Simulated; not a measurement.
# CH5AlBN: single points with varied inputs

Aim: run CH5AlBN under a spread of inputs, and see what each costs and gives.

Program: an electronic-structure code, Gaussian basis. Level of theory: the settings change from run to run. These are calculated values, not measurements.

## 1. The molecule

An earlier PBE0-D4 in a triple-zeta def2 set relaxation fixed the geometry.

SMILES `[CH3][Al]1[BH][NH]1`, 9 atoms, charge 0, spin multiplicity 1.

Atoms are counted from 1 here; the program's logs count them from 0.

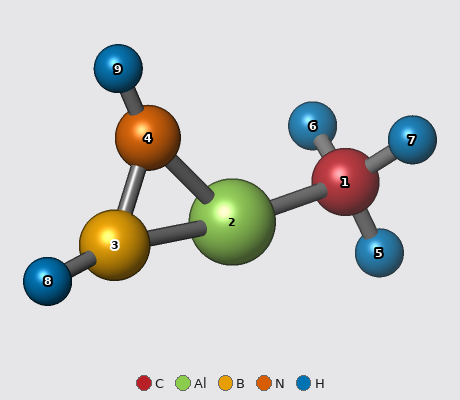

The geometry (carbon red, aluminium green, boron amber, nitrogen orange, hydrogen blue); atoms are numbered from 1 in the order of the file.

## 2. wB97M-V/cc-pVTZ-DK

Options: atoms shaken by 0.15 Å, a point charge of 2.00 e beside it.

File in.yaml:

```yaml
crystal:
  periodic: [false, false, false]
  atoms:
    - {symbol: C, position_ang: [-0.768481, 1.103399, -1.055320]}
    - {symbol: Al, position_ang: [-0.162569, -0.216139, -0.452950]}
    - {symbol: B, position_ang: [0.318643, -2.054337, 0.658406]}
    - {symbol: N, position_ang: [0.273642, -0.683438, 1.281954]}
    - {symbol: H, position_ang: [-0.563502, 1.402552, -2.308448]}
    - {symbol: H, position_ang: [-1.556651, 1.725951, -0.587745]}
    - {symbol: H, position_ang: [0.102709, 2.208145, -1.093667]}
    - {symbol: H, position_ang: [1.184091, -3.008720, 1.183917]}
    - {symbol: H, position_ang: [0.776864, -0.570300, 2.158333]}
basis:
  gaussian: {orbitals: cc-pVTZ-DK, point_charges: [{charge: 2.00, position_ang: [4.004, -0.415, -0.551]}]}
hamiltonian: {xc: {name: wB97M-V}}
```

Launch:

```bash
> dft run in.yaml --threads 2 --pin off --events-out ev --progress --plain --max-ram 4352MiB
```

What it wrote:

```text
Functional definition: wB97M-V
  name "wB97M-V"
  cite "Mardirossian & Head-Gordon, J. Chem. Phys. 144, 214110 (2016) doi:10.1063/1.4952647"
  cite "Becke, J. Chem. Phys. 107, 8554 (1997) doi:10.1063/1.475007"
  cite "Vydrov & Van Voorhis, J. Chem. Phys. 133, 244103 (2010) doi:10.1063/1.3521275"
  # Of w^i u^j: cxij and so on, Table III.
  parameter omega = 0.3/bohr
  parameter cx = 0.15
  parameter cx01 = 1.007
  parameter cx10 = 0.259
  parameter css00 = 0.443
  parameter css04 = -1.437
  parameter css10 = -4.535
  parameter css20 = -3.390
  parameter css43 = 4.278
  parameter cos00 = 1.000
  parameter cos10 = 1.358
  parameter cos20 = 2.924
  parameter cos21 = -8.812
  parameter cos60 = -1.390
  parameter cos61 = 9.142
  parameter b = 6.0
  parameter c = 0.01
  gx(w, u) = 1 - cx + cx01*u + cx10*w
  gss(w, u) = css00 + css04*u^4 + css10*w + css20*w^2 + css43*w^4*u^3
  gos(w, u) = cos00 + cos10*w + (cos20 + cos21*u)*w^2 + (cos60 + cos61*u)*w^6
  exchange = spin_sum(e_x_unif_sr(omega)*gx(b97_w, b97_u_x)) + cx*exact_x_sr(omega) + exact_x_lr(omega)
  correlation = spin_sum(e_c_pw_mod_same_spin*gss(b97_w, b97_u_same))
      + integral(e_c_pw_mod_opposite_spin*gos(b97_w_opposite, b97_u_opposite)) + vv10(b, c)
1126 factors; their error is unknown
273 factors; integrals over basis functions are off by at most 1.5e-5 eV
mean field evaluation 1: about -9881.3146 eV, gradient 6.6e1 eV
mean field evaluation 2: about -9877.1379 eV, gradient 7.6e1 eV
mean field evaluation 4: about -9890.5354 eV, gradient 4.1e0 eV
mean field evaluation 8: about -9890.5857 eV, gradient 1.0e-1 eV
mean field evaluation 16: about -9890.6009 eV, gradient 5.3e-4 eV
mean field -9890.60089944 eV, -363.4728789644 hartree, gradient 2.9e-5 eV, S^2 0.000000; 0 other end points of the search recorded, 0 dependent functions left out
reference -9890.60095549 eV, -363.4728810240 hartree; 18, 18 occupied and 176, 176 virtual orbitals, 1126 factors
Total energy: -9890.60095549 eV, -363.4728810240 hartree
Relativity: scalar
```

Run time: 9 s. Hardware: 2 threads of Arm Neoverse V2, shared host.

## 3. r2SCAN/def2-TZVP

This run has multiplicity 3, atoms shaken by 0.15 Å.

File in.yaml:

```yaml
crystal:
  periodic: [false, false, false]
  atoms:
    - {symbol: C, position_ang: [-0.530390, 1.195144, -1.205078]}
    - {symbol: Al, position_ang: [-0.101120, -0.470573, -0.657856]}
    - {symbol: B, position_ang: [0.455375, -1.975136, 0.613627]}
    - {symbol: N, position_ang: [0.686706, -0.838313, 1.640608]}
    - {symbol: H, position_ang: [-1.019995, 1.528363, -2.062480]}
    - {symbol: H, position_ang: [-1.656888, 1.985085, -0.810568]}
    - {symbol: H, position_ang: [0.339406, 2.089840, -0.881988]}
    - {symbol: H, position_ang: [0.753776, -2.712973, 0.990763]}
    - {symbol: H, position_ang: [0.610561, -0.449029, 2.185101]}
basis:
  gaussian: {orbitals: def2-TZVP}
magnetization: {spin_polarized: true, initial_magnetization: 2}
hamiltonian: {xc: {name: r2SCAN}}
output: {forces: true}
```

Launched as before.

What it wrote:

```text
Functional definition: r2SCAN
  name "r2SCAN"
  cite "Furness, Kaplan, Ning, Perdew & Sun, J. Phys. Chem. Lett. 11, 8208 (2020) doi:10.1021/acs.jpclett.0c02405"
  cite "Furness, Kaplan, Ning, Perdew & Sun, J. Phys. Chem. Lett. 11, 9248 (2020) doi:10.1021/acs.jpclett.0c03077"
  parent r2scan
  parameter k0 = 0.174
  parameter k1 = 0.065
  parameter a1 = 4.9479
  exchange = r2scan_x(k0 = k0, k1 = k1, a1 = a1)
  correlation = r2scan_c
983 factors; their error is unknown
mean field evaluation 1: about -9840.4946 eV, gradient 7.2e1 eV
mean field evaluation 2: about -9686.3126 eV, gradient 1.3e2 eV
mean field evaluation 4: about -9862.9942 eV, gradient 2.6e1 eV
mean field evaluation 8: about -9866.6192 eV, gradient 1.0e0 eV
mean field evaluation 16: about -9866.6142 eV, gradient 6.5e-3 eV
mean field evaluation 32: about -9866.6045 eV, gradient 9.5e-1 eV
mean field -9866.61423321 eV, -362.5913852393 hartree, gradient 2.6e-5 eV, S^2 2.022302; 5 other end points of the search recorded, 0 dependent functions left out
the calculation of the forces begins
reference -9866.61425050 eV, -362.5913858745 hartree; 19, 17 occupied and 141, 143 virtual orbitals, 983 factors
Total energy: -9866.61425050 eV, -362.5913858745 hartree
Atom 0 at    -0.530390     1.195144    -1.205078 Å, force    -1.124049     6.838236     2.775012 eV/Å
Atom 1 at    -0.101120    -0.470573    -0.657856 Å, force     0.977635    -2.322908     0.993085 eV/Å
Atom 2 at     0.455375    -1.975136     0.613627 Å, force    -5.719677    18.858973    -3.290134 eV/Å
Atom 3 at     0.686706    -0.838313     1.640608 Å, force     5.662740   -32.409573   -44.436567 eV/Å
Atom 4 at    -1.019995     1.528363    -2.062480 Å, force     0.401432    -0.102019    -2.752495 eV/Å
Atom 5 at    -1.656888     1.985085    -0.810568 Å, force     2.486253    -2.284816     0.484191 eV/Å
Atom 6 at     0.339406     2.089840    -0.881988 Å, force    -2.312441    -2.705460    -1.159885 eV/Å
Atom 7 at     0.753776    -2.712973     0.990763 Å, force     5.885142   -15.578167     6.201088 eV/Å
Atom 8 at     0.610561    -0.449029     2.185101 Å, force    -6.257035    29.705732    41.185705 eV/Å
Dipole moment:    -0.236840     0.292487    -0.142389 e Å
```

Run time: 12 s. Hardware: 2 threads of Arm Neoverse V2, shared host.

Largest force 55.291 eV/Å, dipole 1.93 D, ⟨S²⟩ 2.022.

## 4. MP2/aug-pcseg-2

Options: unrestricted orbitals, atoms shaken by 0.03 Å, the search for lower states set to full.

File in.yaml:

```yaml
crystal:
  periodic: [false, false, false]
  atoms:
    - {symbol: C, position_ang: [-0.568378, 1.357403, -1.220460]}
    - {symbol: Al, position_ang: [-0.022494, -0.299504, -0.337560]}
    - {symbol: B, position_ang: [0.582268, -1.884120, 0.672858]}
    - {symbol: N, position_ang: [0.379194, -0.664429, 1.390774]}
    - {symbol: H, position_ang: [-0.640193, 1.224045, -2.247516]}
    - {symbol: H, position_ang: [-1.541604, 1.674919, -0.663808]}
    - {symbol: H, position_ang: [0.198345, 2.108398, -0.996052]}
    - {symbol: H, position_ang: [1.009199, -3.001909, 1.096269]}
    - {symbol: H, position_ang: [0.478479, -0.586750, 2.364521]}
basis:
  gaussian: {orbitals: aug-pcseg-2}
magnetization: {spin_polarized: true, initial_magnetization: 0}
hamiltonian: {xc: {name: HF}}
correlation: {method: mp2}
scf: {lower_state_search: full}
output: {forces: true}
```

Same command.

What it wrote:

```text
Functional definition: HF
  name "HF"
  cite "Fock, Z. Phys. 61, 126 (1930) doi:10.1007/BF01340294"
  parent pbe
  exchange = exact_x
  correlation = 0
1842 factors; integrals over basis functions are off by at most 9.0e-4 eV
mean field evaluation 1: about -9840.7709 eV, gradient 3.6e1 eV
mean field evaluation 2: about -9840.8743 eV, gradient 3.6e1 eV
mean field evaluation 4: about -9846.8065 eV, gradient 3.4e0 eV
mean field evaluation 8: about -9846.9151 eV, gradient 8.7e-4 eV
mean field evaluation 16: about -9846.8591 eV, gradient 7.9e-1 eV
mean field -9846.91515036 eV, -361.8674572969 hartree, gradient 1.3e-6 eV, S^2 0.000000; 2 other end points of the search recorded, 0 dependent functions left out
8 core orbitals not correlated: weight in the atoms' cores, before any rotation towards them, 1.000 or more for the frozen orbitals, at most 0.000 for the correlated occupied ones
reference -9846.91515036 eV, -361.8674572969 hartree; 10, 10 occupied and 285, 285 virtual orbitals, 1842 factors
second order -15.17867003 eV of doubles, -0.00000000 eV of singles
the calculation of the forces begins
Total energy: -9862.09382039 eV, -362.4252631322 hartree
Atom 0 at    -0.568378     1.357403    -1.220460 Å, force    -0.834393     0.462126     3.305277 eV/Å
Atom 1 at    -0.022494    -0.299504    -0.337560 Å, force    -0.014840     0.309157    -0.254574 eV/Å
Atom 2 at     0.582268    -1.884120     0.672858 Å, force     0.745010    -1.331862     0.812030 eV/Å
Atom 3 at     0.379194    -0.664429     1.390774 Å, force    -0.217512    -0.754660    -1.427891 eV/Å
Atom 4 at    -0.640193     1.224045    -2.247516 Å, force    -0.608820     0.043464    -1.800534 eV/Å
Atom 5 at    -1.541604     1.674919    -0.663808 Å, force     1.608211    -0.414586    -1.457878 eV/Å
Atom 6 at     0.198345     2.108398    -0.996052 Å, force    -0.248434    -0.067759    -0.081157 eV/Å
Atom 7 at     1.009199    -3.001909     1.096269 Å, force    -0.656317     1.447721    -0.541839 eV/Å
Atom 8 at     0.478479    -0.586750     2.364521 Å, force     0.227096     0.306399     1.446565 eV/Å
Dipole moment:    -0.129104     0.369300    -0.023290 e Å
```

It took 43 s on 2 threads of Arm Neoverse V2, shared host; peak memory 1.4 GiB.

Largest force 3.440 eV/Å, dipole 1.88 D, ⟨S²⟩ 0.000.

## 5. wB97X/def2-SVP

File in.yaml:

```yaml
crystal:
  periodic: [false, false, false]
  atoms:
    - {symbol: C, position_ang: [-0.550725, 1.343527, -1.181361]}
    - {symbol: Al, position_ang: [0.053361, -0.311071, -0.351804]}
    - {symbol: B, position_ang: [0.668531, -1.896370, 0.691966]}
    - {symbol: N, position_ang: [0.401825, -0.707327, 1.385044]}
    - {symbol: H, position_ang: [-0.694277, 1.242053, -2.258638]}
    - {symbol: H, position_ang: [-1.497930, 1.666349, -0.739348]}
    - {symbol: H, position_ang: [0.179196, 2.140200, -1.009146]}
    - {symbol: H, position_ang: [1.040519, -2.968524, 1.062763]}
    - {symbol: H, position_ang: [0.488099, -0.555137, 2.383425]}
basis:
  gaussian: {orbitals: def2-SVP}
hamiltonian: {xc: {name: wB97X}}
```

The command is unchanged.

What it wrote:

```text
Functional definition: wB97X
  name "wB97X"
  cite "Chai & Head-Gordon, J. Chem. Phys. 128, 084106 (2008) doi:10.1063/1.2834918"
  cite "Becke, J. Chem. Phys. 107, 8554 (1997) doi:10.1063/1.475007"
  parameter omega = 0.3/bohr
  parameter cx = 0.157706
  parameter cx1 = 0.726479
  parameter cx2 = 1.04760
  parameter cx3 = -5.70635
  parameter cx4 = 13.2794
  parameter css1 = -4.33879
  parameter css2 = 18.2308
  parameter css3 = -31.7430
  parameter css4 = 17.2901
  parameter cos1 = 2.37031
  parameter cos2 = -11.3995
  parameter cos3 = 6.58405
  parameter cos4 = -3.78132
  # The coefficients of nought are those of the uniform gas.
  exchange = spin_sum(e_x_unif_sr(omega)*poly(b97_u_x, 1 - cx, cx1, cx2, cx3, cx4)) + cx*exact_x_sr(omega)
      + exact_x_lr(omega)
  correlation = spin_sum(e_c_pw_same_spin*poly(b97_u_same, 1, css1, css2, css3, css4))
      + integral(e_c_pw_opposite_spin*poly(b97_u_opposite, 1, cos1, cos2, cos3, cos4))
981 factors; their error is unknown
272 factors; integrals over basis functions are off by at most 1.3e-5 eV
mean field evaluation 1: about -9869.7212 eV, gradient 5.4e1 eV
mean field evaluation 2: about -9869.8047 eV, gradient 5.4e1 eV
mean field evaluation 4: about -9876.2160 eV, gradient 2.0e0 eV
mean field evaluation 8: about -9876.2340 eV, gradient 4.1e-2 eV
mean field evaluation 16: about -9876.2750 eV, gradient 2.2e-5 eV
mean field -9876.27496514 eV, -362.9464105894 hartree, gradient 2.2e-5 eV, S^2 0.000000; 0 other end points of the search recorded, 0 dependent functions left out
reference -9876.27493332 eV, -362.9464094200 hartree; 18, 18 occupied and 67, 67 virtual orbitals, 981 factors
Total energy: -9876.27493332 eV, -362.9464094200 hartree
```

Run time: 3.1 s. Hardware: 2 threads of Arm Neoverse V2, shared host.

## 6. B97/aug-cc-pVDZ

This run has high accuracy.

Changes to in.yaml since step 5:

```diff
@@ -13,3 +13,5 @@
 basis:
-  gaussian: {orbitals: def2-SVP}
-hamiltonian: {xc: {name: wB97X}}
+  gaussian: {orbitals: aug-cc-pVDZ}
+hamiltonian: {xc: {name: B97}}
+accuracy: high
+output: {forces: true}
```

Same command.

What it wrote:

```text
Functional definition: B97
  name "B97"
  cite "Becke, J. Chem. Phys. 107, 8554 (1997) doi:10.1063/1.475007"
  parameter cx = 0.1943
  parameter cx0 = 0.8094
  parameter cx1 = 0.5073
  parameter cx2 = 0.7481
  parameter css0 = 0.1737
  parameter css1 = 2.3487
  parameter css2 = -2.4868
  parameter cos0 = 0.9454
  parameter cos1 = 0.7471
  parameter cos2 = -4.5961
  exchange = spin_sum(e_x_unif_s*poly(b97_u_x, cx0, cx1, cx2)) + cx*exact_x
  correlation = spin_sum(e_c_pw_same_spin*poly(b97_u_same, css0, css1, css2))
      + integral(e_c_pw_opposite_spin*poly(b97_u_opposite, cos0, cos1, cos2))
2728 factors; integrals over basis functions are off by at most 3.5e-9 eV
mean field evaluation 1: about -9863.2157 eV, gradient 8.5e1 eV
mean field evaluation 2: about -9826.3532 eV, gradient 1.3e2 eV
mean field evaluation 4: about -9879.7945 eV, gradient 1.3e1 eV
mean field evaluation 8: about -9880.2633 eV, gradient 1.8e-1 eV
mean field evaluation 16: about -9880.2634 eV, gradient 1.7e-5 eV
mean field -9880.26343035 eV, -363.0929839822 hartree, gradient 5.1e-8 eV, S^2 0.000000; 0 other end points of the search recorded, 0 dependent functions left out
the calculation of the forces begins
reference -9880.26343698 eV, -363.0929842259 hartree; 18, 18 occupied and 123, 123 virtual orbitals, 2728 factors
Total energy: -9880.26343698 eV, -363.0929842259 hartree
Atom 0 at    -0.550725     1.343527    -1.181361 Å, force     0.008838    -0.034139    -0.004744 eV/Å
Atom 1 at     0.053361    -0.311071    -0.351804 Å, force    -0.119432     0.094018    -0.686170 eV/Å
Atom 2 at     0.668531    -1.896370     0.691966 Å, force     0.102250    -0.373945    -0.073902 eV/Å
Atom 3 at     0.401825    -0.707327     1.385044 Å, force     0.042156     0.101636     0.545373 eV/Å
Atom 4 at    -0.694277     1.242053    -2.258638 Å, force    -0.042038    -0.023116    -0.303849 eV/Å
Atom 5 at    -1.497930     1.666349    -0.739348 Å, force    -0.268858     0.095989     0.121327 eV/Å
Atom 6 at     0.179196     2.140200    -1.009146 Å, force     0.202957     0.230222     0.045698 eV/Å
Atom 7 at     1.040519    -2.968524     1.062763 Å, force     0.045546    -0.136770     0.034620 eV/Å
Atom 8 at     0.488099    -0.555137     2.383425 Å, force     0.028581     0.046105     0.321646 eV/Å
Dipole moment:    -0.113996     0.380302     0.002999 e Å
```

Run time: 26 s. Hardware: 2 threads of Arm Neoverse V2, shared host; peak memory 0.83 GiB.

Largest force 0.703 eV/Å, dipole 1.91 D.

## 7. BCCD(T)/6-31++G**

Options: a grid of angular degree 11.

Changes to in.yaml since step 6:

```diff
@@ -13,5 +13,4 @@
 basis:
-  gaussian: {orbitals: aug-cc-pVDZ}
-hamiltonian: {xc: {name: B97}}
-accuracy: high
-output: {forces: true}
+  gaussian: {orbitals: "6-31++G**", final_grid: {core_spheres: 5, valence_spheres: 4, degree: 11}}
+hamiltonian: {xc: {name: HF}}
+correlation: {method: bccd_t}
```

Launched as before.

What it wrote:

```text
Functional definition: HF
  name "HF"
  cite "Fock, Z. Phys. 61, 126 (1930) doi:10.1007/BF01340294"
  parent pbe
  exchange = exact_x
  correlation = 0
977 factors; integrals over basis functions are off by at most 1.3e-3 eV
mean field evaluation 1: about -9839.9691 eV, gradient 5.0e1 eV
mean field evaluation 2: about -9840.0202 eV, gradient 4.9e1 eV
mean field evaluation 4: about -9845.7603 eV, gradient 4.6e0 eV
mean field evaluation 8: about -9845.8566 eV, gradient 8.7e-2 eV
mean field evaluation 16: about -9843.7090 eV, gradient 3.0e1 eV
mean field -9845.85666601 eV, -361.8285587147 hartree, gradient 1.4e-6 eV, S^2 0.000000; 0 other end points of the search recorded, 0 dependent functions left out
8 core orbitals not correlated: weight in the atoms' cores, before any rotation towards them, 1.000 or more for the frozen orbitals, at most 0.000 for the correlated occupied ones
reference -9845.85666601 eV, -361.8285587147 hartree; 10, 10 occupied and 92, 92 virtual orbitals, 977 factors
second order -12.58855618 eV of doubles, -0.00000000 eV of singles
cycle   1  -13.15670777 eV  change   -5.7e-1 eV  update   9.1e-2
cycle   2  -13.50066921 eV  change   -3.4e-1 eV  update   3.0e-2
cycle   3  -13.58831456 eV  change   -8.8e-2 eV  update   1.7e-2
cycle   4  -13.58263507 eV  change    5.7e-3 eV  update   4.9e-3
cycle   5  -13.57985846 eV  change    2.8e-3 eV  update   2.2e-3
cycle   6  -13.57970643 eV  change    1.5e-4 eV  update   7.2e-4
cycle   7  -13.57951584 eV  change    1.9e-4 eV  update   2.6e-4
cycle   8  -13.57948535 eV  change    3.0e-5 eV  update   9.9e-5
cycle   9  -13.57949370 eV  change   -8.3e-6 eV  update   3.4e-5
cycle  10  -13.57948854 eV  change    5.2e-6 eV  update   1.3e-5
perturbative correction -0.51188090 eV, -0.0188112760 hartree
Total energy: -9859.94803545 eV, -362.3464069900 hartree
```

Run time: 6 s. Hardware: 2 threads of Arm Neoverse V2, shared host; peak memory 0.61 GiB.

## 8. B3LYP5/STO-3G

Set apart from the defaults: coordinates scaled by 0.96, density fitting with def2-universal-jkfit, high accuracy.

File in.yaml:

```yaml
crystal:
  periodic: [false, false, false]
  atoms:
    - {symbol: C, position_ang: [-0.528696, 1.289786, -1.134106]}
    - {symbol: Al, position_ang: [0.051226, -0.298628, -0.337732]}
    - {symbol: B, position_ang: [0.641790, -1.820515, 0.664287]}
    - {symbol: N, position_ang: [0.385752, -0.679034, 1.329642]}
    - {symbol: H, position_ang: [-0.666506, 1.192371, -2.168293]}
    - {symbol: H, position_ang: [-1.438013, 1.599695, -0.709775]}
    - {symbol: H, position_ang: [0.172028, 2.054592, -0.968781]}
    - {symbol: H, position_ang: [0.998899, -2.849783, 1.020252]}
    - {symbol: H, position_ang: [0.468575, -0.532932, 2.288088]}
basis:
  gaussian: {orbitals: STO-3G, fitting: {mean_field: def2-universal-jkfit}}
hamiltonian: {xc: {name: B3LYP5}}
accuracy: high
output: {forces: true}
```

Launched as before.

What it wrote:

```text
Functional definition: B3LYP5
  name "B3LYP5"
  cite "Stephens, Devlin, Chabalowski & Frisch, J. Phys. Chem. 98, 11623 (1994) doi:10.1021/j100096a001"
  cite "Becke, Phys. Rev. A 38, 3098 (1988) doi:10.1103/PhysRevA.38.3098"
  cite "Lee, Yang & Parr, Phys. Rev. B 37, 785 (1988) doi:10.1103/PhysRevB.37.785"
  cite "Vosko, Wilk & Nusair, Can. J. Phys. 58, 1200 (1980) doi:10.1139/p80-159"
  parameter a0 = 0.2
  parameter ax = 0.72
  parameter ac = 0.81
  exchange = (1 - a0 - ax)*slater_x + ax*b88_x + a0*exact_x
  correlation = (1 - ac)*vwn5_c + ac*lyp_c
445 factors; integrals over basis functions are off by at most 7.0e-3 eV
mean field evaluation 1: about -9755.4276 eV, gradient 2.6e1 eV
mean field evaluation 2: about -9753.0630 eV, gradient 3.9e1 eV
mean field evaluation 4: about -9757.6709 eV, gradient 1.8e0 eV
mean field evaluation 8: about -9757.6819 eV, gradient 4.8e-3 eV
mean field -9757.68189824 eV, -358.5881957659 hartree, gradient 8.6e-8 eV, S^2 0.000000; 0 other end points of the search recorded, 0 dependent functions left out
the calculation of the forces begins
reference -9757.68193278 eV, -358.5881970354 hartree; 18, 18 occupied and 11, 11 virtual orbitals, 445 factors
Total energy: -9757.68193278 eV, -358.5881970354 hartree
Atom 0 at    -0.528696     1.289786    -1.134106 Å, force     0.422857    -1.077387     0.729251 eV/Å
Atom 1 at     0.051226    -0.298628    -0.337732 Å, force     0.482086    -1.708488    -0.220906 eV/Å
Atom 2 at     0.641790    -1.820515     0.664287 Å, force     0.032395    -1.200476    -2.485761 eV/Å
Atom 3 at     0.385752    -0.679034     1.329642 Å, force    -0.740131     1.731178    -1.658144 eV/Å
Atom 4 at    -0.666506     1.192371    -2.168293 Å, force    -0.296007    -0.175325    -2.138102 eV/Å
Atom 5 at    -1.438013     1.599695    -0.709775 Å, force    -1.849615     0.682369     0.788211 eV/Å
Atom 6 at     0.172028     2.054592    -0.968781 Å, force     1.372865     1.590834     0.272670 eV/Å
Atom 7 at     0.998899    -2.849783     1.020252 Å, force     0.245014    -0.721953     0.209258 eV/Å
Atom 8 at     0.468575    -0.532932     2.288088 Å, force     0.330536     0.879248     4.503522 eV/Å
Dipole moment:    -0.120884     0.343495    -0.131813 e Å
```

Run time: 1.2 s. Hardware: 2 threads of Arm Neoverse V2, shared host.

Largest force 4.600 eV/Å, dipole 1.86 D.

(Part 1 of 2 ends here.)
